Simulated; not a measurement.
# TiSe₂: crystal structure

TiSe₂ in the trigonal space group P3̄m1; a = 3.484 Å and c = 5.856 Å. This is the relaxed structure, by PBE with D3(BJ) dispersion.

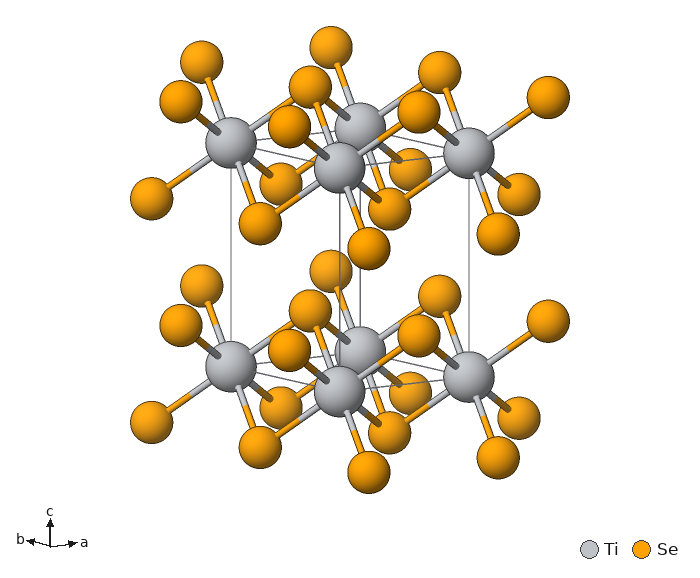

Thin lines mark the conventional cell. Atoms beyond the cell are drawn where they complete the neighbours of those inside.

Each Ti has six Se neighbours, 2.54 Å away, at the corners of an octahedron. The TiSe₆ octahedra share edges with one another. Each Se is bound to three Ti. The bonds drawn link the atoms into layers; none run from one layer to the next.

With 1 formula unit in a cell of 61.5 Å³ the density is 5.55 g/cm³. The relaxed cell's volume is 5.3 % smaller than the measured one.

The run (cell relaxation, PBE-D3(BJ), TiSe2, 3 atoms, k-mesh 9×9×5, cutoff 420 eV) took 8.5 s on 4 threads of Arm Neoverse V1, shared host.
